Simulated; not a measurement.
# CrCN: one candidate of a structure search

The task: take a trial cell of CrCN to zero force and stress.

Computed with an electronic-structure code (DFT PBE, scalar-relativistic, plane waves, PAW, unless a step's input says otherwise).

2 further runs of the same task are left out: 1 that didn't finish, 1 set aside as unsound or not needed.

### 1 The system as given

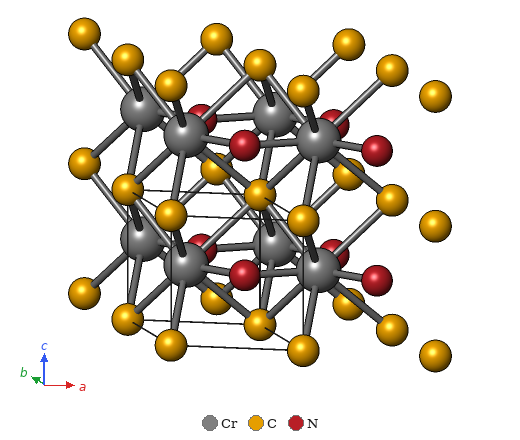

Start, viewed slightly off an axis; chromium grey, carbon amber, nitrogen red. 2×2×2 cells are drawn. Atoms on the faces are drawn again on the opposite ones.

As a file:

```
CELL_PARAMETERS angstrom
3.43768 0.00000 0.00000
-1.71884 2.97712 0.00000
0.00000 0.00000 3.37968
ATOMIC_POSITIONS crystal
Cr 0.33333 0.66667 0.50000
C 0.00000 0.00000 0.00000
N 0.66667 0.33333 0.50000
```

A structure generator made this guess: species swapped into a database cell of CeCuGe (P-6m2, No. 187), with C on the Ce sites, Cr on the Cu sites and N on the Ge sites. Lengths come from tabulated atomic sizes and are only a guess.

### 2 A first look at the guess

Input file input.yaml:

```yaml
crystal:
  lattice:
    - [3.43767651, 0.0, 0.0]
    - [-1.71883825, 2.97711518, 0.0]
    - [0.0, 0.0, 3.37968292]
  atoms:
    - { symbol: Cr, position: [0.33333333, 0.66666667, 0.5], spin: 3.0 }
    - { symbol: C, position: [0.0, 0.0, 0.0] }
    - { symbol: "N", position: [0.66666667, 0.33333333, 0.5] }
basis:
  ecutwfc: 420
kpoints:
  mp_grid: { grid: [6, 6, 6] }
hamiltonian:
  xc: pbe
scf:
  occupations: { method: gaussian, width: 0.1 }
  lower_state_search: "off"
output:
  forces: true
  stress: true
  eigenvalues: true
  populations: true
magnetization:
  spin_polarized: true
```

Launch:

```sh
dft run input.yaml --threads 1 --pin off --max-ram 2560MiB --backend cpu --events-out ev --progress --plain --runs-dir out
```

The program printed (excerpt; [...] marks lines left out):

```text
Warning: RAYON_NUM_THREADS=1 ignored (pool sized by the plan → 1); use --threads N
[...]
Pseudopotentials: kind: paw
Pseudopotential: Cr, paw, valence charge 14, recommended cutoff 420 eV (normal), Cr.paw
Pseudopotential: C, paw, valence charge 4, recommended cutoff 420 eV (normal), C.paw
Pseudopotential: N, paw, valence charge 5, recommended cutoff 420 eV (normal), N.paw
Functional definition: PBE
[...]
Crystal: 3 atoms, lattice volume = 34.589 Å³
Basis set: ecut = 420 eV, 671 PW (Γ), exchange–correlation on 48×48×48 points (8 copies of the dense FFT grid, shifted against one another)
Bands: 17, of which v1, the nominal top of the filled ones, is band 12 counted from 1 (11 counted from 0)
Symmetry: 12 space group operations
[...]
  atom   2  C     -0.00000000    -0.00000000     0.00000000
  atom   3  N     -0.00000000     0.00000000     0.00000000
[...]
--- Stress (GPa, compression-positive) ---
      -40.171391      -0.000000       0.000000
       -0.000000     -40.171391       0.000000
        0.000000       0.000000     -21.626646
  P = ⅓ Tr σ = -33.9898 GPa (-339.898 kbar)
--- Band table (eV; the first three rows and the last of 56) ---
  k-point 0 ↑: bands = ["-63.6877", "-35.0264", "-35.0264", "-34.8910", "-5.9561", "0.9078", "4.2093", "4.2093", "6.4221", "8.4091", "8.5506", "8.5506", "10.5456", "10.5456", "11.7516", "12.4777", "12.4777"]
[...]
--- Löwdin populations: 3 sites ---
  site symbol       q [e]    m [muB]
     0     Cr     13.1002     1.4712
     1      C      4.4063    -0.2283
     2      N      5.4109    -0.1629
  spilling = 0.003592 (of n_electrons = 23.000000)
```

Wall time 11 s (1 thread of Intel Xeon at 2.50GHz (Skylake/Cascade Lake), shared host); peak memory 0.34 GiB.

Per atom:

| atom | moment in the atom's sphere (μB) | Löwdin electrons |
| --- | --- | --- |
| Cr1 | 1.22 | 13.10 |
| C2 | -0.20 | 4.41 |
| N3 | -0.13 | 5.41 |

Read-out: pressure -34.0 GPa, largest force 0.00 eV/Å, gap on this mesh none (metal). A guess like this is first relaxed loosely on the coarse mesh.

### 3 Rough relaxation on the coarse mesh

input.yaml, as its differences from that of step 2:

```diff
@@ -25 +25,6 @@
   spin_polarized: true
+relax:
+  adjacent_minimum: "off"
+  f_tol: 0.04
+  max_steps: 70
+  cell: { stress_tol: 0.4 }
```

Launch:

```sh
dft run input.yaml --threads 1 --pin off --max-ram 2560MiB --backend cpu --events-out ev --progress --plain --runs-dir out
```

The program printed:

```text
Warning: RAYON_NUM_THREADS=1 ignored (pool sized by the plan → 1); use --threads N
Engine: dft, x86_64-unknown-linux-gnu
[... 5 set-up lines as earlier in the session ...]
  parameter kappa = 0.804
  parameter beta = 0.06672455060314922
  exchange = pbe_x(kappa = kappa, mu = beta*pi^2/3)
  correlation = pbe_c(beta = beta)
Crystal: 3 atoms, lattice volume = 34.589 Å³
Basis set: ecut = 420 eV, 671 PW (Γ), exchange–correlation on 48×48×48 points (8 copies of the dense FFT grid, shifted against one another)
Bands: 17, of which v1, the nominal top of the filled ones, is band 12 counted from 1 (11 counted from 0)
[... 1 set-up line as earlier in the session ...]
Space group: P-6m2 (ITA 187), of the structure as read, at distance tolerance 3.3e-5 Å
Magnetic group: BNS 187.209 (UNI 1439), of the structure as read, at distance tolerance 3.3e-5 Å
k-points: 28 of 216 (time reversal used)
Non-local potential: Cr, projectors of the file, l = 0: 3, l = 1: 2, l = 2: 3, l = 3: 1
Non-local potential: C, projectors of the file, l = 0: 2, l = 1: 2, l = 2: 1
Non-local potential: N, projectors of the file, l = 0: 2, l = 1: 2, l = 2: 1
PAW form: soft (Blöchl's): semilocal exchange-correlation on the pseudo side does not see the compensation charge
PAW one-centre angular grid: Cr, 590 points (default); XC on 64 Gauss nodes
PAW one-centre angular grid: C, 110 points (default); XC on 64 Gauss nodes
PAW one-centre angular grid: N, 110 points (default); XC on 64 Gauss nodes
Initial density: superposition of atomic densities (chi_scale 0.1, normalization cell, long waves kept (reshape's long-wave potential 0.00 eV rms))
Starting moments: Σ|m| = 3 μB on 1 of 3 sites
Initial wavefunctions: pseudopotential atomic-orbital guess
Functional: x = pbe(κ = 0.804, μ = 0.2195149727645171), c = pbe(β = 0.06672455060314922)
SCF iter   1: F=—  HF=-4009.046030 eV  |F-HF|=—  |Δ(HF+E_count)|=         —  Δρ=2.01e-1 (↑2.01e-1 ↓6.88e-2)  dr2=2.54e1  dr2_m=2.50e0  M=0.795 μB ∫|m|=1.283 μB  β_m=0.30  ethr=3.10e-3  ⟨swp⟩=3.9  Hψ=3653  notcnv=0
preconditioner: auto → none  [metal: Δε(μ)=0.021 eV  Ē_g=7.912 eV  σ=0.100 eV  W_gap=0.12  n_scr=8 (ndim 8)  ℏωp=24.5 eV  f_vac=0.000  D(μ)=1.97/eV (n_scr^D=20)  sad-step TF]
SCF iter   2: F=—  HF=-4008.551384 eV  |F-HF|=—  |Δ(HF+E_count)|=   4.95e-1  Δρ=1.03e-1 (↑1.03e-1 ↓9.20e-2)  dr2=1.35e1  dr2_m=7.85e-2  M=2.133 μB ∫|m|=2.651 μB  β_m=0.30  ethr=3.10e-3  ⟨swp⟩=3.0  Hψ=2448  notcnv=0  defer=48
SCF iter   3: F=—  HF=-4007.354096 eV  |F-HF|=—  |Δ(HF+E_count)|=    1.20e0  Δρ=3.75e-2 (↑3.75e-2 ↓3.01e-2)  dr2=1.50e-1  dr2_m=2.91e-1  M=1.560 μB ∫|m|=2.354 μB  β_m=0.30  ethr=3.10e-3  ⟨swp⟩=2.2  Hψ=2192  notcnv=0  defer=49
Mixer restart at iter 3: flushing history
spin-set hold released at iteration 3 (the charge has settled, or the pull on large starting moments outlasts its swing): the magnetisation degrees of freedom join the quasi-Newton model from the next iteration; the mixer history was flushed
SCF iter   4: F=—  HF=-4007.396322 eV  |F-HF|=—  |Δ(HF+E_count)|=   4.22e-2  Δρ=2.55e-2 (↑2.39e-2 ↓2.55e-2)  dr2=7.93e-2  dr2_m=1.54e-1  M=1.517 μB ∫|m|=2.349 μB  β_m=0.60  ethr=6.52e-4  ⟨swp⟩=1.6  Hψ=1373  notcnv=0  defer=53
SCF iter   5: F=—  HF=-4008.183991 eV  |F-HF|=—  |Δ(HF+E_count)|=   7.88e-1  Δρ=1.26e-1 (↑1.26e-1 ↓4.44e-2)  dr2=1.10e1  dr2_m=8.05e-1  M=0.707 μB ∫|m|=1.633 μB  β_m=0.19  ethr=3.45e-4  ⟨swp⟩=2.8  Hψ=1927  notcnv=0  defer=53  recentre
SCF iter   6: F=—  HF=-4007.457623 eV  |F-HF|=—  |Δ(HF+E_count)|=   7.26e-1  Δρ=1.46e-2 (↑1.30e-2 ↓1.46e-2)  dr2=1.44e-2  dr2_m=5.65e-2  M=1.333 μB ∫|m|=2.221 μB  β_m=0.32  ethr=3.45e-4  ⟨swp⟩=2.1  Hψ=2298  notcnv=0  defer=49
SCF iter   7: F=—  HF=-4007.494227 eV  |F-HF|=—  |Δ(HF+E_count)|=   3.66e-2  Δρ=6.91e-3 (↑6.91e-3 ↓6.59e-3)  dr2=1.60e-2  dr2_m=1.02e-2  M=1.128 μB ∫|m|=2.067 μB  β_m=0.37  ethr=6.27e-5  ⟨swp⟩=2.2  Hψ=1700  notcnv=0  defer=51
SCF iter   8: F=—  HF=-4007.494350 eV  |F-HF|=—  |Δ(HF+E_count)|=   1.24e-4  Δρ=4.47e-3 (↑4.47e-3 ↓2.82e-3)  dr2=3.14e-3  dr2_m=3.17e-3  M=1.088 μB ∫|m|=1.959 μB  β_m=0.46  ethr=6.27e-5  ⟨swp⟩=2.1  Hψ=1185  notcnv=0  defer=51
SCF iter   9: F=—  HF=-4007.496287 eV  |F-HF|=—  |Δ(HF+E_count)|=   1.94e-3  Δρ=2.89e-3 (↑2.89e-3 ↓1.42e-3)  dr2=2.04e-3  dr2_m=1.27e-3  M=1.101 μB ∫|m|=1.936 μB  β_m=0.73  ethr=1.36e-5  ⟨swp⟩=2.0  Hψ=1127  notcnv=0  defer=51
SCF iter  10: F=—  HF=-4007.497095 eV  |F-HF|=—  |Δ(HF+E_count)|=   8.08e-4  Δρ=1.02e-3 (↑1.02e-3 ↓7.05e-4)  dr2=2.41e-4  dr2_m=1.97e-4  M=1.100 μB ∫|m|=1.882 μB  β_m=0.76  ethr=8.86e-6  ⟨swp⟩=2.1  Hψ=1165  notcnv=0  defer=51
SCF iter  11: F=—  HF=-4007.497242 eV  |F-HF|=—  |Δ(HF+E_count)|=   1.47e-4  Δρ=3.75e-4 (↑2.30e-4 ↓3.75e-4)  dr2=1.66e-5  dr2_m=2.70e-5  M=1.097 μB ∫|m|=1.849 μB  β_m=0.88  ethr=1.05e-6  ⟨swp⟩=2.1  Hψ=1319  notcnv=0  defer=51
SCF iter  12: F=—  HF=-4007.497384 eV  |F-HF|=—  |Δ(HF+E_count)|=   1.42e-4  Δρ=1.72e-4 (↑1.66e-4 ↓1.72e-4)  dr2=6.98e-6  dr2_m=7.50e-6  M=1.096 μB ∫|m|=1.837 μB  β_m=0.94  ethr=7.20e-8  ⟨swp⟩=2.1  Hψ=1410  notcnv=0  defer=49
SCF iter  13: F=—  HF=-4007.497395 eV  |F-HF|=—  |Δ(HF+E_count)|=   1.11e-5  Δρ=9.82e-5 (↑9.82e-5 ↓4.24e-5)  dr2=4.67e-6  dr2_m=8.24e-7  M=1.097 μB ∫|m|=1.831 μB  β_m=0.97  ethr=3.03e-8  ⟨swp⟩=2.0  Hψ=1401  notcnv=0  defer=49
SCF iter  14: F=—  HF=-4007.497400 eV  |F-HF|=—  |Δ(HF+E_count)|=   5.54e-6  Δρ=2.70e-4 (↑2.70e-4 ↓1.53e-4)  dr2=7.23e-5  dr2_m=1.29e-6  M=1.097 μB ∫|m|=1.831 μB  β_m=0.59  ethr=2.03e-8  ⟨swp⟩=2.0  Hψ=1503  notcnv=0  defer=48  recentre
SCF iter  15: F=—  HF=-4007.497395 eV  |F-HF|=—  |Δ(HF+E_count)|=   5.43e-6  Δρ=3.30e-5 (↑3.30e-5 ↓1.82e-5)  dr2=7.32e-7  dr2_m=8.79e-8  M=1.096 μB ∫|m|=1.831 μB  β_m=0.68  ethr=2.03e-8  ⟨swp⟩=2.4  Hψ=1429  notcnv=0  defer=48
iter 16 did not close the SCF: its close was put off for a magnetic moment that had not settled (scf_convergence_deferred on its scf_iter line)
SCF iter  16: F=-4007.497395 eV  HF=-4007.497395 eV  |F-HF|=2.47e-8  |Δ(HF+E_count)|=   4.46e-8  Δρ=8.22e-6 (↑8.22e-6 ↓3.75e-6)  dr2=3.36e-8  dr2_m=6.62e-9  M=1.096 μB ∫|m|=1.831 μB  β_m=0.75  ethr=4.35e-10  ⟨swp⟩=5.7  Hψ=3435  notcnv=0
SCF iter  17: F=-4007.497395 eV  HF=-4007.497395 eV  |F-HF|=1.30e-9  |Δ(HF+E_count)|=   6.13e-9  Δρ=1.92e-6 (↑1.92e-6 ↓1.74e-6)  dr2=2.13e-9  dr2_m=6.28e-10  M=1.096 μB ∫|m|=1.831 μB  ethr=1.46e-10  ⟨swp⟩=1.9  Hψ=2631  notcnv=0
SCF 1 converged in 17 iterations: F = -4007.497395 eV  dr2 = 2.13e-9
relax step   1: F+E_penalty+E_count = -4007.49739500 eV  Δ(F+E_penalty+E_count) = +0.000e0 eV  max|allowed force component| = 9.252e-17 eV/Å  Δτ_max = 0.0000 Å  P = -33.990 GPa  Ω = 34.589 Å³  (17 SCF iters, dr2 threshold 1.00e-7 eV, accepted)
[... from here on, the SCF cycles and remarks between the steps are left out ...]
relax step   2: F+E_penalty+E_count = -4008.33224211 eV  Δ(F+E_penalty+E_count) = -8.348e-1 eV  max|allowed force component| = 4.441e-16 eV/Å  Δτ_max = 0.0000 Å  P = -27.909 GPa  Ω = 30.351 Å³  energy of the carried Pulay correction = +1.137e-2 eV  (38 SCF iters, dr2 threshold 3.00e-7 eV, accepted)
relax step   3: F+E_penalty+E_count = -4008.78335866 eV  Δ(F+E_penalty+E_count) = -4.511e-1 eV  max|allowed force component| = 1.850e-16 eV/Å  Δτ_max = 0.0000 Å  P = -7.421 GPa  Ω = 26.641 Å³  energy of the carried Pulay correction = +2.262e-2 eV  (15 SCF iters, dr2 threshold 3.00e-7 eV, accepted)
relax step   4: F+E_penalty+E_count = -4008.85298871 eV  Δ(F+E_penalty+E_count) = -6.963e-2 eV  max|allowed force component| = 1.727e-16 eV/Å  Δτ_max = 0.0000 Å  P = +1.353 GPa  Ω = 25.082 Å³  energy of the carried Pulay correction = +2.761e-2 eV  (14 SCF iters, dr2 threshold 3.00e-7 eV, accepted)
relax step   5: F+E_penalty+E_count = -4008.85319207 eV  Δ(F+E_penalty+E_count) = -2.034e-4 eV  max|allowed force component| = 2.591e-16 eV/Å  Δτ_max = 0.0000 Å  P = +0.113 GPa  Ω = 25.188 Å³  energy of the carried Pulay correction = +2.725e-2 eV  (10 SCF iters, dr2 threshold 3.00e-7 eV, accepted)
relax step   6: F+E_penalty+E_count = -4008.84395885 eV  Δ(F+E_penalty+E_count) = +9.233e-3 eV  max|allowed force component| = 2.591e-16 eV/Å  Δτ_max = 0.0000 Å  P = -0.392 GPa  Ω = 25.188 Å³  stress off target by 5.48e-1 GPa  SCF on the basis re-selected at this cell (its energy is not comparable with the rows above)  (7 SCF iters)
relax step   7: F+E_penalty+E_count = -4008.84425024 eV  Δ(F+E_penalty+E_count) = -2.914e-4 eV  max|allowed force component| = 3.207e-16 eV/Å  Δτ_max = 0.0000 Å  P = +0.025 GPa  Ω = 25.130 Å³  energy of the carried Pulay correction = +2.107e-4 eV  (10 SCF iters, dr2 threshold 3.00e-7 eV, accepted)
relax step   8: F+E_penalty+E_count = -4008.84411810 eV  Δ(F+E_penalty+E_count) = +1.321e-4 eV  max|allowed force component| = 3.084e-16 eV/Å  Δτ_max = 0.0000 Å  P = +0.014 GPa  Ω = 25.130 Å³  stress off target by 7.40e-2 GPa  SCF on the basis re-selected at this cell (its energy is not comparable with the rows above)  (5 SCF iters)
basis re-selected at this cell: Δ(F+E_penalty+E_count) = +1.321e-4 eV, ΔP = -0.010 GPa vs the last step (what re-selecting the basis moved, of the pressure what is left beyond the Pulay correction that the steps carried, after the strain that the cell walked since its last selection, with what the two solves' SCF thresholds leave and, on support functions, any second-order correction that the steps lacked; it is no measure of the basis error at this ecutwfc). This SCF's stress stands 7.40e-2 GPa from its target on what of the cell is left free (relax.cell.stress_tol is 4.00e-1 GPa) and its largest allowed force component is 3.08e-16 eV/Å (relax.f_tol is 4.00e-2 eV/Å): within both
SCF converged after 5 iterations
Magnetization: 0.0000 μB (11.5000 up, 11.5000 down)
Absolute magnetization: 0.0000 μB (∫|ρ↑−ρ↓|, with the PAW one-centre terms)
Spin contamination: 0.0000 ħ² per cell (⟨S²⟩ above its minimum at these occupations)
Per-site moments (μB) at R_I (Å): [(7.2146897653069035e-6, 0.7558867891824508), (-2.7917277876272215e-6, 0.9614173150856294), (-2.2355034691705368e-6, 0.7558867891824508)]
Free energy (F): -4008.844118 eV
Harris-Foulkes:  -4008.844118 eV  (|F-HF|=7.78e-11)
Internal energy: -4008.835778 eV  (E = F + TS)
E sigma→0 (E₀):  -4008.839948 eV
Entropy (-TS):   -0.008340 eV (-2.780 meV/atom)
Fermi energy:    14.737241 eV
--- Per-component energies (eV) ---
  E_band       = -163.876617
  E_kinetic    = 553.720970
  E_local      = -1662.896076  (includes V_loc(G=0)·N_el)
  E_nonlocal   = 151.584101
  E_hartree    = 683.393908
  E_xc         = -246.154190
  E_vxc        = -312.034000  (∫ρ·V_xc dr)
  E_paw        = -1418.513845  (= ΣΔE_a)
  E_vpaw       = -261.039570  (= ΣTr[D̂ρ^β])
  E_aug_tail   = 0.000368  (compensation charges beyond the density's cutoff)
  E_ewald      = -2069.971015
  E_smearing   = -0.008340  (= −TS)
  E_closure    = -0.000000  (closes the sum)
  Σ components = -4008.844118   (vs F -4008.844118, Δ=0.00e0)
--- Forces (eV/Å), atoms counted from 1 ---
  atom   1  Cr     0.00000000     0.00000000    -0.00000000
  atom   2  C     -0.00000000    -0.00000000     0.00000000
  atom   3  N      0.00000000     0.00000000    -0.00000000
  max |Σ_I F_I| component: 2.22e-16 eV/Å
--- Stress (GPa, compression-positive) ---
       -0.015336      -0.000000      -0.000000
       -0.000000      -0.015336      -0.000000
       -0.000000      -0.000000       0.074023
  P = ⅓ Tr σ = 0.0145 GPa (0.145 kbar)
--- Band table (eV; the first three rows and the last of 56) ---
  k-point 0 ↑: bands = ["-57.8107", "-29.2312", "-29.2312", "-28.9254", "-2.9744", "6.1644", "7.8304", "7.8304", "11.2921", "13.6594", "14.5785", "14.5785", "15.8182", "15.8182", "17.9540", "19.3992", "19.3992"]
  k-point 1 ↑: bands = ["-57.8073", "-29.2278", "-29.2278", "-28.9621", "-2.6638", "5.4755", "7.9940", "7.9940", "11.4909", "13.8393", "13.8393", "14.1255", "16.3604", "16.3604", "17.1556", "19.3797", "19.3797"]
  k-point 2 ↑: bands = ["-57.8005", "-29.2210", "-29.2210", "-29.0350", "-1.8852", "3.9842", "8.3575", "8.3575", "12.2532", "12.9677", "12.9677", "15.1071", "15.5674", "16.6634", "16.6634", "19.3974", "19.3974"]
  k-point 27 ↓: bands = ["-57.7854", "-29.3155", "-29.2933", "-29.0515", "0.0708", "5.0701", "6.9948", "8.0764", "9.5034", "12.0058", "12.2456", "15.5443", "15.5929", "16.0370", "16.5469", "18.6855", "19.5642"]
--- Relaxed structure (6 steps of the walk, 6 accepted, 2 SCFs on fresh bases) ---
  F+E_penalty+E_count = -4008.84411810 eV   max|allowed force component| = 3.084e-16 eV/Å   (the final SCF, on the basis selected at the relaxed cell)
  cell:  # Å, volume = 25.1296 Å³
    - [3.173901390628145, -2.6652491689780927e-9, 0.0]
    - [-1.586950693005899, 2.7486792347233555, 0.0]
    - [0.0, 0.0, 2.880499561554059]
  atoms:
    - { symbol: Cr, position: [0.3333333333333333, 0.6666666666666665, 0.5] }
    - { symbol: C, position: [1.432143788525204e-33, 1.1213132064632625e-33, 0.0] }
    - { symbol: N, position: [0.6666666666666667, 0.3333333333333333, 0.5] }
--- Löwdin populations: 3 sites ---
  site symbol       q [e]    m [muB]
     0     Cr     13.2215     0.0000
     1      C      4.4220    -0.0000
     2      N      5.2777    -0.0000
  spilling = 0.003426 (of n_electrons = 23.000000)
```

It took 92 s on 1 thread of Intel Xeon at 2.50GHz (Skylake/Cascade Lake), shared host; peak memory 0.36 GiB.

Relaxation path:

```csv
step,energy from step 1 (eV/cell),largest force component (eV/Å),pressure (GPa),volume (Å³)
1,0.0000,0.0000,-33.99,34.59
2,-0.8348,0.0000,-27.91,30.35
3,-1.2860,0.0000,-7.42,26.64
4,-1.3556,0.0000,1.35,25.08
5,-1.3558,0.0000,0.11,25.19
6,-1.3466,0.0000,-0.39,25.19
7,-1.3469,0.0000,0.02,25.13
8,-1.3467,0.0000,0.01,25.13
```

Step 1 is the start. Steps 6, 8 each repeat the geometry before them on a plane-wave basis chosen anew, so the energy can jump there without any move.

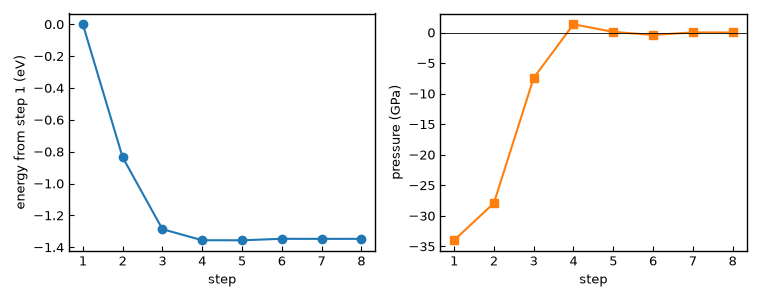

Energy and pressure along the relaxation.

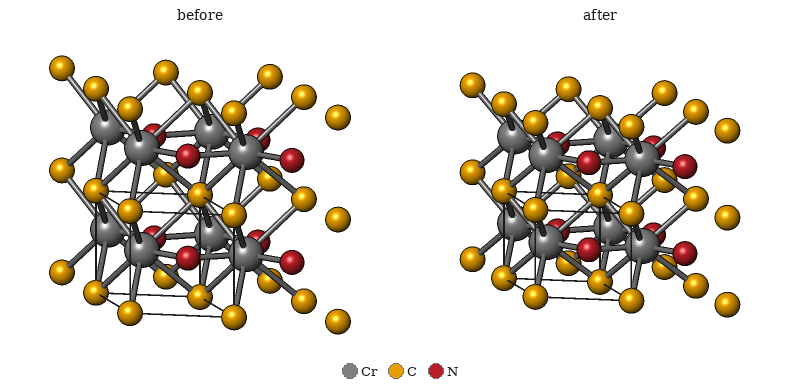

The structure before (left) and after (right) the relaxation, drawn at the same scale.

|  | before | after | change |
| --- | --- | --- | --- |
| a (Å) | 3.438 | 3.174 | -7.7 % |
| b (Å) | 3.438 | 3.174 | -7.7 % |
| c (Å) | 3.380 | 2.880 | -14.8 % |
| volume (Å³/atom) | 11.53 | 8.38 | -27.3 % |
| shortest distance (Å) | 1.985 | 1.832 | -7.7 % |
| space group (0.01 Å) | P-6m2 | P-6m2 | same |

Forces and stress were held to the start's 12 operations: a distortion of lower symmetry was not tested.

Per atom:

| atom | Löwdin electrons |
| --- | --- |
| Cr1 | 13.22 |
| C2 | 4.42 |
| N3 | 5.28 |

(Part 1 of 4 ends here.)
